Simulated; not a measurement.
# Single-point calculation, with input and output: TaN

- system: TaN (P-62m, 6 atoms in the cell)
- method: DFT PBE, scalar-relativistic, plane waves, PAW, spin-polarised

The structure derives from a Materials Project entry. It belongs to a series of runs on one base structure; here: structure listed in a database for this formula (P-62m, No. 189). Figures and captions count atoms from 1; the log counts them from 0 in places.

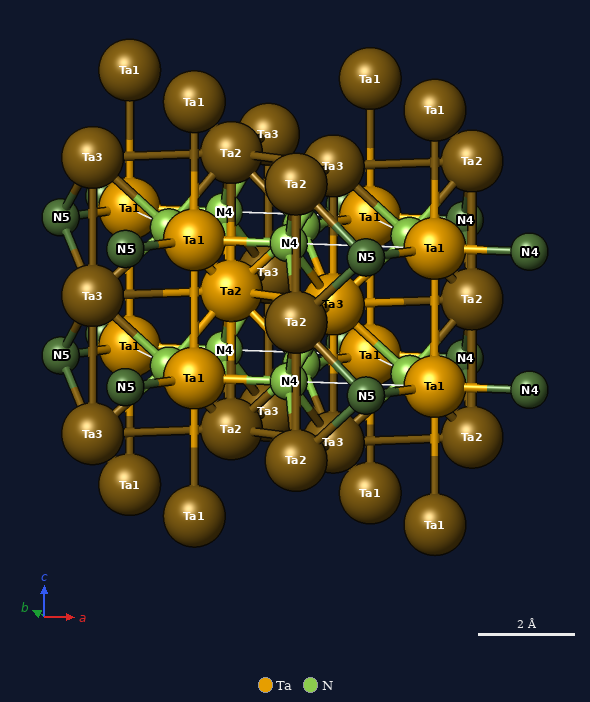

Figure 1. The structure (ball-and-stick view of the cell of the calculation, seen slightly off an axis; neighbours outside the cell are drawn fainter; atoms are numbered from 1 in the order of the input).

Input:
```yaml
crystal:
  lattice:
    - [5.208495496, 0.0, 0.0]
    - [-2.604247748, 4.510689415, 0.0]
    - [0.0, 0.0, 2.91474775]
  atoms:
    - { symbol: Ta, position: [0.0, 0.0, 0.0], spin: 1.0 }
    - { symbol: Ta, position: [0.33333333, 0.66666667, 0.5], spin: 1.0 }
    - { symbol: Ta, position: [0.66666667, 0.33333333, 0.5], spin: 1.0 }
    - { symbol: "N", position: [0.39239217, 0.0, 0.0] }
    - { symbol: "N", position: [0.60760783, 0.60760783, 0.0] }
    - { symbol: "N", position: [0.0, 0.39239217, 0.0] }
basis:
  ecutwfc: 420
kpoints:
  mp_grid: { grid: [6, 6, 6] }
hamiltonian:
  xc: pbe
scf:
  occupations: { method: gaussian, width: 0.1 }
  lower_state_search: "off"
output:
  forces: true
  stress: true
  eigenvalues: true
  populations: true
magnetization:
  spin_polarized: true
```

Hardware: 1 thread of Intel Xeon @ 2.50GHz (Skylake/Cascade Lake), 192 GiB of memory available, shared host.

Launch command:
```bash
dft run input.yaml --threads 1 --pin off --max-ram 2560MiB --backend cpu --events-out ev --progress --plain --runs-dir out
```

What the program printed:
```
Engine: dft, x86_64-unknown-linux-gnu
Pseudopotentials: kind: paw
Pseudopotential: Ta, paw, valence charge 13, recommended cutoff 420 eV (normal), Ta.paw
Pseudopotential: N, paw, valence charge 5, recommended cutoff 420 eV (normal), N.paw
Functional definition: PBE
  parameter kappa = 0.804
  parameter beta = 0.06672455060314922
  exchange = pbe_x(kappa = kappa, mu = beta*pi^2/3)
  correlation = pbe_c(beta = beta)
Crystal: 6 atoms, lattice volume = 68.479 Å³
Basis set: ecut = 420 eV, 1287 PW (Γ), exchange–correlation on 72×72×40 points (8 copies of the dense FFT grid, shifted against one another)
Bands: 35, of which v1, the nominal top of the filled ones, is band 27 counted from 1 (26 counted from 0)
Symmetry: 12 space group operations
Space group: P-62m (ITA 189), of the structure as read, at distance tolerance 4.1e-5 Å
Magnetic group: BNS 189.221 (UNI 1451), of the structure as read, at distance tolerance 4.1e-5 Å
k-points: 28 of 216 (time reversal used)
Non-local potential: Ta, projectors of the file, l = 0: 3, l = 1: 2, l = 2: 2, l = 3: 1
Non-local potential: N, projectors of the file, l = 0: 2, l = 1: 2, l = 2: 1
PAW form: soft (Blöchl's): semilocal exchange-correlation on the pseudo side does not see the compensation charge
PAW one-centre angular grid: Ta, 590 points (default); XC on 64 Gauss nodes
PAW one-centre angular grid: N, 110 points (default); XC on 64 Gauss nodes
Initial density: superposition of atomic densities (chi_scale 0.1, normalization cell, long waves kept (reshape's long-wave potential 0.01 eV rms))
Starting moments: Σ|m| = 3 μB on 3 of 6 sites
Initial wavefunctions: pseudopotential atomic-orbital guess
Functional: x = pbe(κ = 0.804, μ = 0.2195149727645171), c = pbe(β = 0.06672455060314922)
SCF iter   1: F=—  HF=-30956.133398 eV  |F-HF|=—  |Δ(HF+E_count)|=         —  Δρ=5.59e-2 (↑5.59e-2 ↓5.11e-2)  dr2=4.32e0  dr2_m=1.01e0  M=0.103 μB ∫|m|=0.317 μB  β_m=0.30  ethr=3.10e-3  ⟨swp⟩=5.4  Hψ=7939  notcnv=0
preconditioner: auto → Kerker (q_TF=auto, 2.622 Å⁻¹)  [metal: Δε(μ)=0.040 eV  Ē_g=10.353 eV  σ=0.100 eV  W_gap=0.21  n_scr=26 (ndim 8)  ℏωp=24.6 eV  f_vac=0.000  D(μ)=0.81/eV (n_scr^D=6)]
spin=Collinear: Kerker preconditioning applied to the charge; magnetization (m = ρ↑ − ρ↓) channel mixes plain (no charge-response kernel on spin).
SCF iter   2: F=—  HF=-30955.731023 eV  |F-HF|=—  |Δ(HF+E_count)|=   4.02e-1  Δρ=3.68e-2 (↑3.68e-2 ↓3.52e-2)  dr2=1.43e0  dr2_m=5.08e-1  M=0.079 μB ∫|m|=0.256 μB  β_m=0.30  ethr=3.10e-3  ⟨swp⟩=2.1  Hψ=2912  notcnv=0  defer=151
SCF iter   3: F=—  HF=-30955.654878 eV  |F-HF|=—  |Δ(HF+E_count)|=   7.61e-2  Δρ=2.44e-2 (↑2.20e-2 ↓2.44e-2)  dr2=1.92e-1  dr2_m=2.58e-1  M=0.053 μB ∫|m|=0.198 μB  β_m=0.30  ethr=2.65e-3  ⟨swp⟩=2.1  Hψ=2828  notcnv=0  defer=152
SCF iter   4: F=—  HF=-30955.705029 eV  |F-HF|=—  |Δ(HF+E_count)|=   5.02e-2  Δρ=1.49e-2 (↑1.44e-2 ↓1.49e-2)  dr2=1.63e-2  dr2_m=1.31e-1  M=0.042 μB ∫|m|=0.153 μB  β_m=0.30  ethr=3.56e-4  ⟨swp⟩=2.1  Hψ=2626  notcnv=0  defer=150
SCF iter   5: F=—  HF=-30955.729553 eV  |F-HF|=—  |Δ(HF+E_count)|=   2.45e-2  Δρ=1.05e-2 (↑1.04e-2 ↓1.05e-2)  dr2=7.05e-3  dr2_m=6.71e-2  M=0.031 μB ∫|m|=0.120 μB  β_m=0.30  ethr=3.01e-5  ⟨swp⟩=1.6  Hψ=2085  notcnv=0  defer=149
SCF iter   6: F=—  HF=-30955.742340 eV  |F-HF|=—  |Δ(HF+E_count)|=   1.28e-2  Δρ=7.51e-3 (↑7.51e-3 ↓7.38e-3)  dr2=8.21e-4  dr2_m=3.45e-2  M=0.023 μB ∫|m|=0.094 μB  β_m=0.30  ethr=1.31e-5  ⟨swp⟩=2.2  Hψ=2510  notcnv=0  defer=149
SCF iter   7: F=—  HF=-30955.749324 eV  |F-HF|=—  |Δ(HF+E_count)|=   6.98e-3  Δρ=5.37e-3 (↑5.30e-3 ↓5.37e-3)  dr2=2.24e-4  dr2_m=1.78e-2  M=0.016 μB ∫|m|=0.074 μB  β_m=0.30  ethr=1.52e-6  ⟨swp⟩=2.0  Hψ=2551  notcnv=0  defer=149
Mixer restart at iter 7: flushing history
spin-set hold released at iteration 7 (site moments contracting): the magnetisation degrees of freedom join the quasi-Newton model from the next iteration; the mixer history was flushed
SCF iter   8: F=—  HF=-30955.752977 eV  |F-HF|=—  |Δ(HF+E_count)|=   3.65e-3  Δρ=3.86e-3 (↑3.83e-3 ↓3.86e-3)  dr2=8.44e-5  dr2_m=9.27e-3  M=0.012 μB ∫|m|=0.058 μB  β_m=0.65  ethr=4.15e-7  ⟨swp⟩=2.0  Hψ=2550  notcnv=0  defer=149
SCF iter   9: F=—  HF=-30955.757247 eV  |F-HF|=—  |Δ(HF+E_count)|=   4.27e-3  Δρ=3.27e-4 (↑2.64e-4 ↓3.27e-4)  dr2=7.09e-6  dr2_m=5.42e-5  M=0.000 μB ∫|m|=0.010 μB  β_m=0.82  ethr=1.56e-7  ⟨swp⟩=3.1  Hψ=3911  notcnv=0  defer=150
SCF iter  10: F=—  HF=-30955.757286 eV  |F-HF|=—  |Δ(HF+E_count)|=   3.91e-5  Δρ=1.45e-4 (↑1.45e-4 ↓6.14e-5)  dr2=5.31e-6  dr2_m=6.39e-6  M=-0.000 μB ∫|m|=0.003 μB  β_m=0.91  ethr=1.31e-8  ⟨swp⟩=2.8  Hψ=3611  notcnv=0  defer=151
SCF iter  11: F=—  HF=-30955.757291 eV  |F-HF|=—  |Δ(HF+E_count)|=   4.47e-6  Δρ=3.28e-5 (↑1.18e-5 ↓3.28e-5)  dr2=1.28e-6  dr2_m=8.64e-8  M=-0.000 μB ∫|m|=0.000 μB  β_m=0.80  ethr=9.83e-9  ⟨swp⟩=2.9  Hψ=2987  notcnv=0  defer=151
iter 12 did not close the SCF: its close was put off for a magnetic moment that had not settled (scf_convergence_deferred on its scf_iter line)
SCF iter  12: F=-30955.757291 eV  HF=-30955.757291 eV  |F-HF|=1.46e-9  |Δ(HF+E_count)|=   2.26e-7  Δρ=3.60e-6 (↑3.60e-6 ↓2.85e-6)  dr2=1.51e-8  dr2_m=4.25e-9  M=-0.000 μB ∫|m|=0.000 μB  β_m=0.90  ethr=1.85e-10  ⟨swp⟩=9.0  Hψ=8537  notcnv=0
SCF iter  13: F=-30955.757291 eV  HF=-30955.757291 eV  |F-HF|=2.40e-10  |Δ(HF+E_count)|=   6.13e-9  Δρ=5.77e-7 (↑4.84e-7 ↓5.77e-7)  dr2=8.51e-10  dr2_m=4.48e-11  M=-0.000 μB ∫|m|=0.000 μB  ethr=2.79e-11  ⟨swp⟩=2.0  Hψ=5303  notcnv=0
WARN: the starting moments were not kept: the SCF closed with an absolute magnetisation of 9.3e-6 μB, where they sum to 3 μB in size (3 sites). That is at most 0.1 of that sum. Measured as dr2_m measures the in/out step, that magnetisation stands 7.7e-12 eV from none, at or under the dr2_threshold of 1.0e-7 eV: it is no larger than a step whose dr2_m would equal this threshold. The system may hold no moment; this SCF shows only that its start led to no more than that. To try another start: raise the starting moments (crystal.atoms[].spin, magnetization.per_species, magnetization.initial_magnetization, or on a non-collinear deck that types none of these the spinor_matrix: blocks that start its atoms; where the total moment is fixed, keep their sum and leave initial_magnetization as it is; typed ones take the place of any that the run laid by itself, positive ones on a crystal's lanthanoids without a Hubbard term where scf.initial_density.shell_occupations: [] is typed) or, if the notice of its spin-set hold's release reads "site moments contracting" or "site moments show no strong build", lengthen the hold (scf.mixing.spin_hold: { on: { confirm: 4 } }). Each may lead to a state that holds a moment. A second SCF, from the converged charge density, with the starting moments and any scf.initial_density.shell_occupations laid on it anew, would have followed, and was not run: the deck does not ask for one (magnetization.retry_lost_moments is false, the default). To let it run, set magnetization.retry_lost_moments: true and run the deck again, where that key's refused combinations let it; where memory then withholds it, that run's warning says so.
SCF 1 converged in 13 iterations: F = -30955.757291 eV  dr2 = 8.51e-10
  greatest PAW one-centre occupation: 1.000 electrons in one spin orbital (limit 2), on the Ta atom at site 0 (counted from 0), in its partial waves of l = 0
```

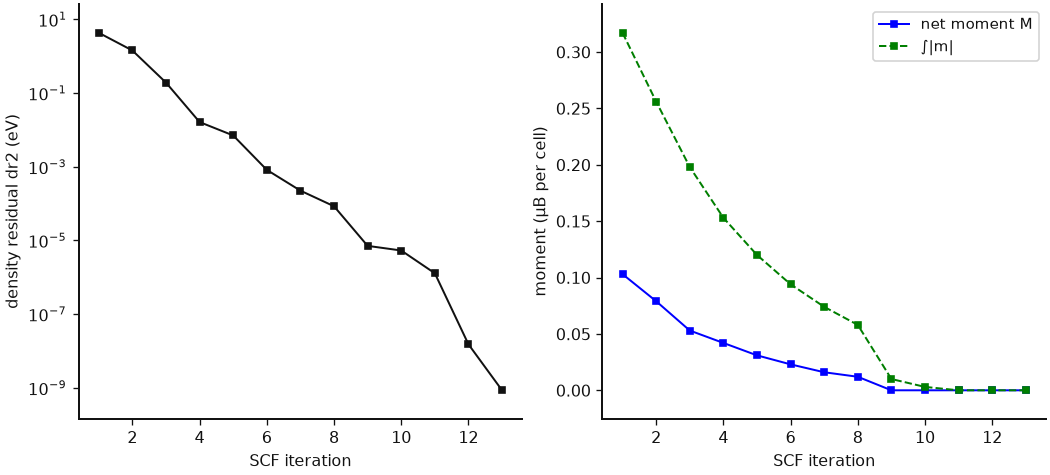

Figure 2. Convergence of the self-consistent field: density residual dr2 and magnetic moment against the SCF iteration. The residual falls at every step. The net moment goes from 0.1 to 0.0 μB per cell, and ∫|m| falls to zero.

```
SCF converged after 13 iterations
Magnetization: -0.0000 μB (27.0000 up, 27.0000 down)
Absolute magnetization: 0.0000 μB (∫|ρ↑−ρ↓|, with the PAW one-centre terms)
Spin contamination: 0.0000 ħ² per cell (⟨S²⟩ above its minimum at these occupations)
Per-site moments (μB) at R_I (Å): [(-7.934156445138257e-7, 0.843056300667582), (2.236082782852559e-7, 0.8941619344270922), (2.2360827836157452e-7, 0.894161934427092), (8.293375529157966e-7, 0.843056300667582), (8.29337552905071e-7, 0.843056300667582), (8.293375529364016e-7, 0.843056300667582)]
Free energy (F): -30955.757291 eV
Harris-Foulkes:  -30955.757291 eV  (|F-HF|=2.40e-10)
Internal energy: -30955.753811 eV  (E = F + TS)
E sigma→0 (E₀):  -30955.755551 eV
Entropy (-TS):   -0.003480 eV (-0.580 meV/atom)
Fermi energy:    19.558962 eV
--- Per-component energies (eV) ---
  E_band       = -224.546537
  E_kinetic    = 1497.559450
  E_local      = -2043.090860  (includes V_loc(G=0)·N_el)
  E_nonlocal   = 180.030925
  E_hartree    = 692.522669
  E_xc         = -838.916619
  E_vxc        = -845.840429  (∫ρ·V_xc dr)
  E_paw        = -25572.949619  (= ΣΔE_a)
  E_vpaw       = -398.251890  (= ΣTr[D̂ρ^β])
  E_aug_tail   = 0.000871  (compensation charges beyond the density's cutoff)
  E_ewald      = -4870.910628
  E_smearing   = -0.003480  (= −TS)
  E_closure    = 0.000000  (closes the sum)
  Σ components = -30955.757291   (vs F -30955.757291, Δ=0.00e0)
--- Forces (eV/Å), atoms counted from 1 ---
  atom   1  Ta     0.00000000     0.00000000    -0.00000000
  atom   2  Ta    -0.00000000    -0.00000000     0.00000000
  atom   3  Ta    -0.00000000     0.00000000     0.00000000
  atom   4  N      0.06223034     0.00000000     0.00000000
  atom   5  N     -0.03111517    -0.05389305     0.00000000
  atom   6  N     -0.03111517     0.05389305     0.00000000
  max |Σ_I F_I| component: 5.03e-16 eV/Å
--- Stress (GPa, compression-positive) ---
        3.440909       0.000000      -0.000000
       -0.000000       3.440909       0.000000
       -0.000000       0.000000       2.092285
  P = ⅓ Tr σ = 2.9914 GPa (29.914 kbar)
--- Band table (eV; the first three rows and the last of 56) ---
  k-point 0 ↑: bands = ["-49.7827", "-49.7392", "-49.1324", "-16.5897", "-16.5897", "-16.2431", "-16.2431", "-16.0705", "-15.9655", "-15.8047", "-15.8047", "-15.1749", "1.2983", "3.9599", "3.9599", "10.2763", "13.0628", "13.0628", "13.1476", "13.8835", "13.8835", "14.5821", "14.5821", "15.3508", "16.2606", "17.6937", "18.6830", "18.6830", "20.2120", "20.2120", "21.3915", "21.4988", "21.4988", "22.0945", "22.7711"]
  k-point 1 ↑: bands = ["-49.7717", "-49.7286", "-49.1229", "-16.5538", "-16.5538", "-16.2907", "-16.2050", "-16.2050", "-16.1624", "-15.8019", "-15.8019", "-15.3453", "1.7915", "3.8255", "3.8255", "11.1526", "12.6024", "12.6024", "13.3582", "13.7344", "13.7344", "14.2809", "14.4020", "14.4020", "17.2690", "17.9619", "17.9619", "18.8395", "21.0510", "21.0510", "21.5464", "21.5464", "21.8369", "22.5920", "23.0630"]
  k-point 2 ↑: bands = ["-49.7495", "-49.7073", "-49.1037", "-16.7081", "-16.5388", "-16.4807", "-16.4807", "-16.1218", "-16.1218", "-15.8028", "-15.8028", "-15.6732", "2.8880", "3.5373", "3.5373", "11.6307", "11.9466", "11.9466", "12.9265", "12.9265", "13.1021", "14.6717", "14.6717", "14.8541", "17.2666", "17.2666", "19.7967", "21.1728", "21.1728", "21.4708", "21.8302", "21.8302", "22.9923", "22.9923", "23.0062"]
  k-point 27 ↓: bands = ["-49.7175", "-49.7175", "-49.0941", "-16.8281", "-16.8281", "-16.5061", "-16.2613", "-16.2613", "-16.0301", "-15.8086", "-15.7932", "-15.7932", "3.0596", "3.7243", "3.7243", "11.4936", "11.4936", "12.3213", "12.3213", "12.6630", "12.8138", "13.0633", "15.5729", "15.5729", "17.0744", "17.0744", "17.8901", "22.0884", "22.0884", "22.1355", "22.2073", "22.2073", "23.2803", "23.5978", "23.5978"]
--- Löwdin populations: 6 sites ---
  site symbol       q [e]    m [muB]
     0     Ta     12.3805    -0.0000
     1     Ta     12.1395     0.0000
     2     Ta     12.1395     0.0000
     3      N      5.6862     0.0000
     4      N      5.6862     0.0000
     5      N      5.6862     0.0000
  spilling = 0.005223 (of n_electrons = 54.000000)
```

File populations.tsv:
```
# site	symbol	l	j	q_up	q_dn
# orbitals = lowdin
# n_electrons = 54.000000
# spilling = 0.005223
0	Ta	0_5S	-	0.979276	0.979276
0	Ta	0_6S	-	0.324802	0.324803
0	Ta	1_5P	-	2.989008	2.989008
0	Ta	2_5D	-	1.897161	1.897163
1	Ta	0_5S	-	0.976425	0.976425
1	Ta	0_6S	-	0.265076	0.265076
1	Ta	1_5P	-	2.992355	2.992355
1	Ta	2_5D	-	1.835889	1.835889
2	Ta	0_5S	-	0.976425	0.976425
2	Ta	0_6S	-	0.265076	0.265076
2	Ta	1_5P	-	2.992355	2.992355
2	Ta	2_5D	-	1.835889	1.835889
3	N	0_2S	-	0.734434	0.734434
3	N	1_2P	-	2.108648	2.108647
4	N	0_2S	-	0.734434	0.734434
4	N	1_2P	-	2.108648	2.108647
5	N	0_2S	-	0.734434	0.734434
5	N	1_2P	-	2.108648	2.108647
```

Results in brief:

- outcome: converged
- space group (tolerance 0.01 Å): P-62m (189)
- electrons treated: 54
- free energy: −30955.7573 eV
- Fermi energy: 19.559 eV
- gap on the k-point mesh: none (metallic)
- net moment of the cell: 0.00 μB
- integrated absolute moment: 0.00 μB
- pressure: 2.99 GPa
- largest force (length of the vector): 0.062 eV/Å
- wall time: 19 s
- peak memory: 0.43 GiB

Warnings of the run: some starting moments were not kept. Spin–orbit coupling is left out, which matters for Ta.
